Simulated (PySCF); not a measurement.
# SbP: changing the method

Starting from one script, swap the method and compare what comes out for SbP.

The runs use PySCF 2.14.0; method and basis as typed in the scripts.

1 further run of the same task is left out (for a known fault of the program).

## Step 1: The system as given

SbP: 2 atoms, charge 0, spin multiplicity 1.

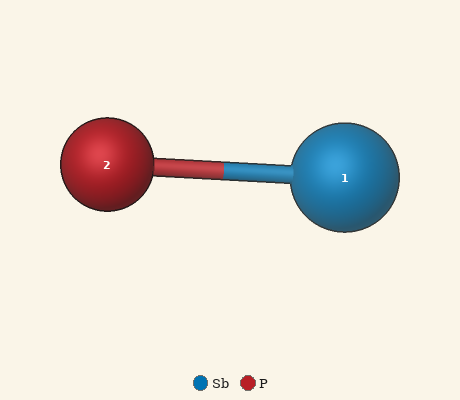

The starting geometry (antimony blue, phosphorus red); atoms are numbered from 1 in the order of the file.

## Step 2: The base run

input.py

```python
from pyscf import gto, scf
from pyscf.hessian import thermo

mol = gto.M(
    atom='Sb 0 0 0; P 0 0 2.552',
    basis='def2-svpd',
    ecp={'Sb': 'def2-svpd'},
    charge=0,
    spin=0,
    verbose=4,
)
mf = scf.RHF(mol)
mf.kernel()
hess = mf.Hessian().kernel()
print('wavenumber (cm^-1) =', thermo.harmonic_analysis(mol, hess)['freq_wavenumber'].round(1))
mf.dip_moment()
print('orbital energies (hartree):', mf.mo_energy[..., max(0, mol.nelec[1]-3):mol.nelec[0]+3].round(4))
```

On the command line:

```sh
OMP_NUM_THREADS=1 python input.py
```

Output:

```text
PySCF version 2.14.0

[INPUT] verbose = 4
[INPUT] num. atoms = 2
[INPUT] num. electrons = 38
[INPUT] charge = 0
[INPUT] spin (= nelec alpha-beta = 2S) = 0
[INPUT] symmetry False subgroup None
[INPUT] Mole.unit = angstrom
[INPUT] Symbol           X                Y                Z      unit          X                Y                Z       unit  Magmom
[INPUT]  1 Sb     0.000000000000   0.000000000000   0.000000000000 AA    0.000000000000   0.000000000000   0.000000000000 Bohr   0.0
[INPUT]  2 P      0.000000000000   0.000000000000   2.552000000000 AA    0.000000000000   0.000000000000   4.822581069890 Bohr   0.0

nuclear repulsion = 71.5384552380094
number of shells = 22
number of NR pGTOs = 109
number of NR cGTOs = 56
basis = def2-svpd
ecp = {'Sb': 'def2-svpd'}

******** <class 'pyscf.scf.hf.RHF'> ********
method = RHF
initial guess = minao
damping factor = 0
level_shift factor = 0
DIIS = <class 'pyscf.scf.diis.CDIIS'>
diis_start_cycle = 1
diis_space = 8
diis_damp = 0
SCF conv_tol = 1e-09
SCF conv_tol_grad = None
SCF max_cycles = 50
direct_scf = True
direct_scf_tol = 1e-13
Set gradient conv threshold to 3.16228e-05
Initial guess from minao.
init E= -553.66344615735
  HOMO = -0.768724699750578  LUMO = -0.46683697150976  gap/eV = 8.21478
cycle= 1 E= -577.670155092647  delta_E=  -24  |g|= 2.27  |ddm|= 9.54
  HOMO = -0.130305544320215  LUMO = -0.0604028330555906  gap/eV = 1.90215
cycle= 2 E= -575.652157803596  delta_E= 2.02  |g|= 2.91  |ddm|=   14
  HOMO = -0.184448228313832  LUMO = -0.0536967784427165  gap/eV = 3.55793
cycle= 3 E= -579.744242084875  delta_E= -4.09  |g|= 0.365  |ddm|=   13
  HOMO = -0.30714767454131  LUMO = -0.0448482776889543  gap/eV = 7.13753
cycle= 4 E= -579.747050156277  delta_E= -0.00281  |g|= 0.398  |ddm|= 0.97
  HOMO = -0.287439934528449  LUMO = -0.0275709042586232  gap/eV = 7.07140
cycle= 5 E= -579.81128049787  delta_E= -0.0642  |g|= 0.109  |ddm|= 0.387
  HOMO = -0.295817792563516  LUMO = -0.0296379392452409  gap/eV = 7.24312
cycle= 6 E= -579.816979855554  delta_E= -0.0057  |g|= 0.0105  |ddm|= 0.158
  HOMO = -0.293008606897018  LUMO = -0.0269579678576527  gap/eV = 7.23961
cycle= 7 E= -579.817027286963  delta_E= -4.74e-05  |g|= 0.00981  |ddm|= 0.031
  HOMO = -0.293172269844999  LUMO = -0.0269095469909098  gap/eV = 7.24538
cycle= 8 E= -579.817073455449  delta_E= -4.62e-05  |g|= 0.000916  |ddm|= 0.0137
  HOMO = -0.293078359857593  LUMO = -0.0268251853389252  gap/eV = 7.24512
cycle= 9 E= -579.817074078568  delta_E= -6.23e-07  |g|= 0.000231  |ddm|= 0.00253
  HOMO = -0.293084423731508  LUMO = -0.0268086043257336  gap/eV = 7.24573
cycle= 10 E= -579.817074146188  delta_E= -6.76e-08  |g|= 0.000111  |ddm|= 0.000836
  HOMO = -0.293080855145109  LUMO = -0.0268047759429246  gap/eV = 7.24574
cycle= 11 E= -579.817074163743  delta_E= -1.76e-08  |g|= 4.74e-05  |ddm|= 0.000429
  HOMO = -0.293082971514735  LUMO = -0.0268056954591109  gap/eV = 7.24577
cycle= 12 E= -579.817074168801  delta_E= -5.06e-09  |g|= 8.43e-06  |ddm|= 0.000341
  HOMO = -0.293082112509333  LUMO = -0.0268056637370408  gap/eV = 7.24575
cycle= 13 E= -579.817074169001  delta_E= -2e-10  |g|= 1.52e-06  |ddm|= 7.76e-05
  HOMO = -0.293082199790849  LUMO = -0.0268057303406029  gap/eV = 7.24575
Extra cycle  E= -579.817074169001  delta_E= 1.14e-13  |g|= 1.43e-06  |ddm|= 4.84e-06
converged SCF energy = -579.817074169001
wavenumber (cm^-1) = [239.7]
Dipole moment(X, Y, Z, Debye): -0.00000,  0.00000, -1.83731
orbital energies (hartree): [-0.3519 -0.2931 -0.2931 -0.0268 -0.0268  0.0689]
```

It took 12 s on 1 thread of Arm Neoverse V2, shared host; peak memory 0.13 GiB.

In short: E(SCF) = -579.817074 Eh, 13 cycles, μ = 1.84 D, wavenumbers 240 cm⁻¹.

The bond length is a typed value, not an optimised one, so the wavenumber is not that of the minimum.

## Step 3: B3lyp (RKS)

Run 1 changes functional: none (Hartree–Fock) → b3lyp; SCF type: RHF → RKS; step after the SCF: frequency → analyze.

input.py

```python
from pyscf import gto, dft

mol = gto.M(
    atom='Sb 0 0 0; P 0 0 2.552',
    basis='def2-svpd',
    ecp={'Sb': 'def2-svpd'},
    charge=0,
    spin=0,
    verbose=4,
)
mf = dft.RKS(mol, xc='b3lyp')
mf.kernel()
mf.mulliken_pop()
mf.dip_moment()
print('orbital energies (hartree):', mf.mo_energy[..., max(0, mol.nelec[1]-3):mol.nelec[0]+3].round(4))
```

On the command line:

```sh
OMP_NUM_THREADS=1 python input.py
```

Output:

```text
[... 20 set-up lines left out, the same as in an earlier log ...]
******** <class 'pyscf.dft.rks.RKS'> ********
method = RKS
[... 12 set-up lines left out, the same as in an earlier log ...]
XC library pyscf.dft.libxc version 7.0.0
    S. Lehtola, C. Steigemann, M. J.T. Oliveira, and M. A.L. Marques.,  SoftwareX 7, 1–5 (2018)
XC functionals = b3lyp
    P. J. Stephens, F. J. Devlin, C. F. Chabalowski, and M. J. Frisch.,  J. Phys. Chem. 98, 11623 (1994)
radial grids:
    Treutler-Ahlrichs [JCP 102, 346 (1995); DOI:10.1063/1.469408] (M4) radial grids
[... 1 set-up line left out, the same as in an earlier log ...]
becke partition: Becke, JCP 88, 2547 (1988); DOI:10.1063/1.454033
pruning grids: <function nwchem_prune>
grids dens level: 3
symmetrized grids: False
atomic radii adjust function: <function treutler_atomic_radii_adjust>
small_rho_cutoff = 0
[... 2 set-up lines left out, the same as in an earlier log ...]
tot grids = 41144
init E= -556.261324280817
  HOMO = -0.782828346035487  LUMO = -0.51436325734356  gap/eV = 7.30531
cycle= 1 E= -578.409908256662  delta_E= -22.1  |g|= 2.84  |ddm|= 10.7
  HOMO = -0.140861478539201  LUMO = 0.0157982769044061  gap/eV = 4.26293
cycle= 2 E= -502.993470945348  delta_E= 75.4  |g|= 10.1  |ddm|= 21.4
  HOMO = -0.250136370848395  LUMO = -0.0468895177689653  gap/eV = 5.53063
cycle= 3 E= -579.927966334455  delta_E= -76.9  |g|= 1.59  |ddm|= 19.8
  HOMO = -0.132589183001748  LUMO = -0.00568317631649899  gap/eV = 3.45329
cycle= 4 E= -579.684765415458  delta_E= 0.243  |g|=  1.5  |ddm|= 4.27
  HOMO = -0.250426104499707  LUMO = -0.11909568669293  gap/eV = 3.57368
cycle= 5 E= -581.002783475216  delta_E= -1.32  |g|= 0.982  |ddm|= 3.53
  HOMO = -0.240862949846235  LUMO = -0.129926491366393  gap/eV = 3.01873
cycle= 6 E= -581.209793394485  delta_E= -0.207  |g|= 0.833  |ddm|= 0.681
  HOMO = -0.258207216216202  LUMO = -0.133994033997351  gap/eV = 3.38001
cycle= 7 E= -581.226299547454  delta_E= -0.0165  |g|= 0.814  |ddm|= 0.178
  HOMO = -0.25253510547643  LUMO = -0.114218159785541  gap/eV = 3.76380
cycle= 8 E= -581.088516520681  delta_E= 0.138  |g|= 0.93  |ddm|= 0.285
  HOMO = -0.243682042186281  LUMO = -0.118440895590866  gap/eV = 3.40799
cycle= 9 E= -581.237301638521  delta_E= -0.149  |g|= 0.787  |ddm|= 0.233
  HOMO = -0.237978278435112  LUMO = -0.133242039512871  gap/eV = 2.85002
cycle= 10 E= -581.552784635485  delta_E= -0.315  |g|= 0.0264  |ddm|= 0.928
  HOMO = -0.230760097878526  LUMO = -0.126825555371282  gap/eV = 2.82820
cycle= 11 E= -581.552322997426  delta_E= 0.000462  |g|= 0.04  |ddm|= 0.0959
  HOMO = -0.232077635742829  LUMO = -0.127738316871107  gap/eV = 2.83922
cycle= 12 E= -581.553036374232  delta_E= -0.000713  |g|= 0.00477  |ddm|= 0.0492
  HOMO = -0.232141281339615  LUMO = -0.127833443115712  gap/eV = 2.83836
cycle= 13 E= -581.553045588963  delta_E= -9.21e-06  |g|= 0.00163  |ddm|= 0.00719
  HOMO = -0.23211495056784  LUMO = -0.127818002128549  gap/eV = 2.83806
cycle= 14 E= -581.553046522303  delta_E= -9.33e-07  |g|= 0.000605  |ddm|= 0.00123
  HOMO = -0.232116421517017  LUMO = -0.12781669662216  gap/eV = 2.83814
cycle= 15 E= -581.553046675544  delta_E= -1.53e-07  |g|= 5.94e-05  |ddm|= 0.000583
  HOMO = -0.232116368624347  LUMO = -0.127815957784139  gap/eV = 2.83816
cycle= 16 E= -581.553046677056  delta_E= -1.51e-09  |g|= 1.72e-06  |ddm|= 6.49e-05
  HOMO = -0.232116467218786  LUMO = -0.12781601711602  gap/eV = 2.83816
cycle= 17 E= -581.553046677057  delta_E= -9.09e-13  |g|= 1.38e-07  |ddm|= 3.72e-06
  HOMO = -0.232116472154301  LUMO = -0.127816023128525  gap/eV = 2.83816
Extra cycle  E= -581.553046677056  delta_E= 9.09e-13  |g|= 8.68e-07  |ddm|= 1.05e-06
converged SCF energy = -581.553046677056
 ** Mulliken pop  **
pop of  0 Sb 4s           2.11108
pop of  0 Sb 5s          -0.07311
pop of  0 Sb 6s           1.41439
pop of  0 Sb 7s           0.42209
pop of  0 Sb 8s           0.03544
pop of  0 Sb 4px          0.98968
pop of  0 Sb 4py          0.98968
pop of  0 Sb 4pz          0.98337
pop of  0 Sb 5px          1.01555
pop of  0 Sb 5py          1.01555
pop of  0 Sb 5pz          1.02370
pop of  0 Sb 6px          0.44722
pop of  0 Sb 6py          0.44722
pop of  0 Sb 6pz          0.59441
pop of  0 Sb 7px          0.52456
pop of  0 Sb 7py          0.52456
pop of  0 Sb 7pz          0.36695
pop of  0 Sb 4dxy         1.95311
pop of  0 Sb 4dyz         1.95275
pop of  0 Sb 4dz^2        1.95192
pop of  0 Sb 4dxz         1.95275
pop of  0 Sb 4dx2-y2      1.95311
pop of  0 Sb 5dxy         0.04789
pop of  0 Sb 5dyz         0.05632
pop of  0 Sb 5dz^2        0.06916
pop of  0 Sb 5dxz         0.05632
pop of  0 Sb 5dx2-y2      0.04789
pop of  0 Sb 6dxy        -0.00102
pop of  0 Sb 6dyz         0.01962
pop of  0 Sb 6dz^2        0.00099
pop of  0 Sb 6dxz         0.01962
pop of  0 Sb 6dx2-y2     -0.00102
pop of  1 P 1s            1.99942
pop of  1 P 2s            1.98484
pop of  1 P 3s            1.39872
pop of  1 P 4s            0.47823
pop of  1 P 5s            0.10873
pop of  1 P 2px           1.97248
pop of  1 P 2py           1.97248
pop of  1 P 2pz           1.97382
pop of  1 P 3px           0.38126
pop of  1 P 3py           0.38126
pop of  1 P 3pz           0.48200
pop of  1 P 4px           0.63274
pop of  1 P 4py           0.63274
pop of  1 P 4pz           0.65593
pop of  1 P 3dxy          0.00000
pop of  1 P 3dyz          0.00473
pop of  1 P 3dz^2         0.01048
pop of  1 P 3dxz          0.00473
pop of  1 P 3dx2-y2       0.00000
pop of  1 P 4dxy          0.00002
pop of  1 P 4dyz          0.00309
pop of  1 P 4dz^2         0.00742
pop of  1 P 4dxz          0.00309
pop of  1 P 4dx2-y2       0.00002
 ** Mulliken atomic charges  **
charge of    0Sb =      0.08826
charge of    1P =     -0.08826
Dipole moment(X, Y, Z, Debye): -0.00000, -0.00000, -1.58784
orbital energies (hartree): [-0.2645 -0.2321 -0.2321 -0.1278 -0.1278 -0.0345]
```

Run time: 3.1 s. Hardware: 1 thread of Arm Neoverse V2, shared host; peak memory 0.21 GiB.

Outcome: E(SCF) = -581.553047 Eh, μ = 1.59 D.

The bond length is a typed value, not an optimised one.

## Step 4: MP2

Run 2 changes step after the SCF: frequency → mp2; frozen orbitals: none → 9.

input.py

```python
from pyscf import gto, scf, mp

mol = gto.M(
    atom='Sb 0 0 0; P 0 0 2.552',
    basis='def2-svpd',
    ecp={'Sb': 'def2-svpd'},
    charge=0,
    spin=0,
    verbose=4,
)
mf = scf.RHF(mol)
mf.kernel()
mp.MP2(mf, frozen=9).kernel()
mf.dip_moment()
print('orbital energies (hartree):', mf.mo_energy[..., max(0, mol.nelec[1]-3):mol.nelec[0]+3].round(4))
```

On the command line:

```sh
OMP_NUM_THREADS=1 python input.py
```

Output:

```text
[... 36 set-up lines left out, the same as in an earlier log ...]
init E= -553.66344615735
  HOMO = -0.768724699750578  LUMO = -0.46683697150976  gap/eV = 8.21478
cycle= 1 E= -577.670155092647  delta_E=  -24  |g|= 2.27  |ddm|= 9.54
  HOMO = -0.130305544320215  LUMO = -0.0604028330555906  gap/eV = 1.90215
cycle= 2 E= -575.652157803596  delta_E= 2.02  |g|= 2.91  |ddm|=   14
  HOMO = -0.184448228313832  LUMO = -0.0536967784427165  gap/eV = 3.55793
cycle= 3 E= -579.744242084875  delta_E= -4.09  |g|= 0.365  |ddm|=   13
  HOMO = -0.30714767454131  LUMO = -0.0448482776889543  gap/eV = 7.13753
cycle= 4 E= -579.747050156277  delta_E= -0.00281  |g|= 0.398  |ddm|= 0.97
  HOMO = -0.287439934528449  LUMO = -0.0275709042586232  gap/eV = 7.07140
cycle= 5 E= -579.81128049787  delta_E= -0.0642  |g|= 0.109  |ddm|= 0.387
  HOMO = -0.295817792563516  LUMO = -0.0296379392452409  gap/eV = 7.24312
cycle= 6 E= -579.816979855554  delta_E= -0.0057  |g|= 0.0105  |ddm|= 0.158
  HOMO = -0.293008606897018  LUMO = -0.0269579678576527  gap/eV = 7.23961
cycle= 7 E= -579.817027286963  delta_E= -4.74e-05  |g|= 0.00981  |ddm|= 0.031
  HOMO = -0.293172269844999  LUMO = -0.0269095469909098  gap/eV = 7.24538
cycle= 8 E= -579.817073455449  delta_E= -4.62e-05  |g|= 0.000916  |ddm|= 0.0137
  HOMO = -0.293078359857593  LUMO = -0.0268251853389252  gap/eV = 7.24512
cycle= 9 E= -579.817074078568  delta_E= -6.23e-07  |g|= 0.000231  |ddm|= 0.00253
  HOMO = -0.293084423731508  LUMO = -0.0268086043257336  gap/eV = 7.24573
cycle= 10 E= -579.817074146188  delta_E= -6.76e-08  |g|= 0.000111  |ddm|= 0.000836
  HOMO = -0.293080855145109  LUMO = -0.0268047759429246  gap/eV = 7.24574
cycle= 11 E= -579.817074163743  delta_E= -1.76e-08  |g|= 4.74e-05  |ddm|= 0.000429
  HOMO = -0.293082971514735  LUMO = -0.0268056954591109  gap/eV = 7.24577
cycle= 12 E= -579.817074168801  delta_E= -5.06e-09  |g|= 8.43e-06  |ddm|= 0.000341
  HOMO = -0.293082112509333  LUMO = -0.0268056637370408  gap/eV = 7.24575
cycle= 13 E= -579.817074169001  delta_E= -2e-10  |g|= 1.52e-06  |ddm|= 7.76e-05
  HOMO = -0.293082199790849  LUMO = -0.0268057303406029  gap/eV = 7.24575
Extra cycle  E= -579.817074169001  delta_E= 1.14e-13  |g|= 1.43e-06  |ddm|= 4.84e-06
converged SCF energy = -579.817074169001

******** <class 'pyscf.mp.mp2.RMP2'> ********
nocc = 10, nmo = 47
frozen orbitals 9
E(RMP2) = -580.103949219624  E_corr = -0.286875050623174
E(SCS-RMP2) = -580.091853493528  E_corr = -0.274779324527171
E_corr(same-spin) = -0.0801585417930426
E_corr(oppo-spin) = -0.206716508830131
Dipole moment(X, Y, Z, Debye): -0.00000,  0.00000, -1.83731
orbital energies (hartree): [-0.3519 -0.2931 -0.2931 -0.0268 -0.0268  0.0689]
```

It took 0.94 s on 1 thread of Arm Neoverse V2, shared host.

Outcome: E(SCF) = -579.817074 Eh (no change), 13 cycles, E(MP2) − E(SCF) = -0.28688 Eh, μ = 1.84 D (of the SCF density).

The bond length is a typed value, not an optimised one.

## Step 5: Population analysis

Run 3 changes step after the SCF: frequency → analyze.

input.py

```python
from pyscf import gto, scf

mol = gto.M(
    atom='Sb 0 0 0; P 0 0 2.552',
    basis='def2-svpd',
    ecp={'Sb': 'def2-svpd'},
    charge=0,
    spin=0,
    verbose=4,
)
mf = scf.RHF(mol)
mf.kernel()
mf.mulliken_pop()
mf.dip_moment()
print('orbital energies (hartree):', mf.mo_energy[..., max(0, mol.nelec[1]-3):mol.nelec[0]+3].round(4))
```

On the command line:

```sh
OMP_NUM_THREADS=1 python input.py
```

Output:

```text
[... 36 set-up lines left out, the same as in an earlier log ...]
init E= -553.66344615735
  HOMO = -0.768724699750578  LUMO = -0.46683697150976  gap/eV = 8.21478
cycle= 1 E= -577.670155092647  delta_E=  -24  |g|= 2.27  |ddm|= 9.54
  HOMO = -0.130305544320215  LUMO = -0.0604028330555906  gap/eV = 1.90215
cycle= 2 E= -575.652157803596  delta_E= 2.02  |g|= 2.91  |ddm|=   14
  HOMO = -0.184448228313832  LUMO = -0.0536967784427165  gap/eV = 3.55793
cycle= 3 E= -579.744242084875  delta_E= -4.09  |g|= 0.365  |ddm|=   13
  HOMO = -0.30714767454131  LUMO = -0.0448482776889543  gap/eV = 7.13753
cycle= 4 E= -579.747050156277  delta_E= -0.00281  |g|= 0.398  |ddm|= 0.97
  HOMO = -0.287439934528449  LUMO = -0.0275709042586232  gap/eV = 7.07140
cycle= 5 E= -579.81128049787  delta_E= -0.0642  |g|= 0.109  |ddm|= 0.387
  HOMO = -0.295817792563516  LUMO = -0.0296379392452409  gap/eV = 7.24312
cycle= 6 E= -579.816979855554  delta_E= -0.0057  |g|= 0.0105  |ddm|= 0.158
  HOMO = -0.293008606897018  LUMO = -0.0269579678576527  gap/eV = 7.23961
cycle= 7 E= -579.817027286963  delta_E= -4.74e-05  |g|= 0.00981  |ddm|= 0.031
  HOMO = -0.293172269844999  LUMO = -0.0269095469909098  gap/eV = 7.24538
cycle= 8 E= -579.817073455449  delta_E= -4.62e-05  |g|= 0.000916  |ddm|= 0.0137
  HOMO = -0.293078359857593  LUMO = -0.0268251853389252  gap/eV = 7.24512
cycle= 9 E= -579.817074078568  delta_E= -6.23e-07  |g|= 0.000231  |ddm|= 0.00253
  HOMO = -0.293084423731508  LUMO = -0.0268086043257336  gap/eV = 7.24573
cycle= 10 E= -579.817074146188  delta_E= -6.76e-08  |g|= 0.000111  |ddm|= 0.000836
  HOMO = -0.293080855145109  LUMO = -0.0268047759429246  gap/eV = 7.24574
cycle= 11 E= -579.817074163743  delta_E= -1.76e-08  |g|= 4.74e-05  |ddm|= 0.000429
  HOMO = -0.293082971514735  LUMO = -0.0268056954591109  gap/eV = 7.24577
cycle= 12 E= -579.817074168801  delta_E= -5.06e-09  |g|= 8.43e-06  |ddm|= 0.000341
  HOMO = -0.293082112509333  LUMO = -0.0268056637370408  gap/eV = 7.24575
cycle= 13 E= -579.817074169001  delta_E= -2e-10  |g|= 1.52e-06  |ddm|= 7.76e-05
  HOMO = -0.293082199790849  LUMO = -0.0268057303406029  gap/eV = 7.24575
Extra cycle  E= -579.817074169001  delta_E= 1.14e-13  |g|= 1.43e-06  |ddm|= 4.84e-06
converged SCF energy = -579.817074169001
 ** Mulliken pop  **
pop of  0 Sb 4s           2.10722
pop of  0 Sb 5s          -0.07613
pop of  0 Sb 6s           1.23562
pop of  0 Sb 7s           0.61483
pop of  0 Sb 8s          -0.00613
pop of  0 Sb 4px          0.99052
pop of  0 Sb 4py          0.99052
pop of  0 Sb 4pz          0.98218
pop of  0 Sb 5px          1.01337
pop of  0 Sb 5py          1.01337
pop of  0 Sb 5pz          1.02446
pop of  0 Sb 6px          0.38984
pop of  0 Sb 6py          0.38984
pop of  0 Sb 6pz          0.57449
pop of  0 Sb 7px          0.56611
pop of  0 Sb 7py          0.56611
pop of  0 Sb 7pz          0.39632
pop of  0 Sb 4dxy         1.96421
pop of  0 Sb 4dyz         1.96356
pop of  0 Sb 4dz^2        1.96280
pop of  0 Sb 4dxz         1.96356
pop of  0 Sb 4dx2-y2      1.96421
pop of  0 Sb 5dxy         0.03617
pop of  0 Sb 5dyz         0.05094
pop of  0 Sb 5dz^2        0.06016
pop of  0 Sb 5dxz         0.05094
pop of  0 Sb 5dx2-y2      0.03617
pop of  0 Sb 6dxy        -0.00041
pop of  0 Sb 6dyz         0.03328
pop of  0 Sb 6dz^2        0.00092
pop of  0 Sb 6dxz         0.03328
pop of  0 Sb 6dx2-y2     -0.00041
pop of  1 P 1s            1.99950
pop of  1 P 2s            1.99272
pop of  1 P 3s            1.28829
pop of  1 P 4s            0.60026
pop of  1 P 5s            0.05211
pop of  1 P 2px           1.97703
pop of  1 P 2py           1.97703
pop of  1 P 2pz           1.97904
pop of  1 P 3px           0.32871
pop of  1 P 3py           0.32871
pop of  1 P 3pz           0.45475
pop of  1 P 4px           0.66563
pop of  1 P 4py           0.66563
pop of  1 P 4pz           0.73514
pop of  1 P 3dxy          0.00000
pop of  1 P 3dyz          0.00755
pop of  1 P 3dz^2         0.01236
pop of  1 P 3dxz          0.00755
pop of  1 P 3dx2-y2       0.00000
pop of  1 P 4dxy          0.00003
pop of  1 P 4dyz          0.01347
pop of  1 P 4dz^2         0.00907
pop of  1 P 4dxz          0.01347
pop of  1 P 4dx2-y2       0.00003
 ** Mulliken atomic charges  **
charge of    0Sb =      0.10808
charge of    1P =     -0.10808
Dipole moment(X, Y, Z, Debye): -0.00000,  0.00000, -1.83731
orbital energies (hartree): [-0.3519 -0.2931 -0.2931 -0.0268 -0.0268  0.0689]
```

Run time: 0.8 s. Hardware: 1 thread of Arm Neoverse V2, shared host.

Outcome: E(SCF) = -579.817074 Eh (no change), 13 cycles, μ = 1.84 D.

The bond length is a typed value, not an optimised one.

(Continued in part 2 of 3.)
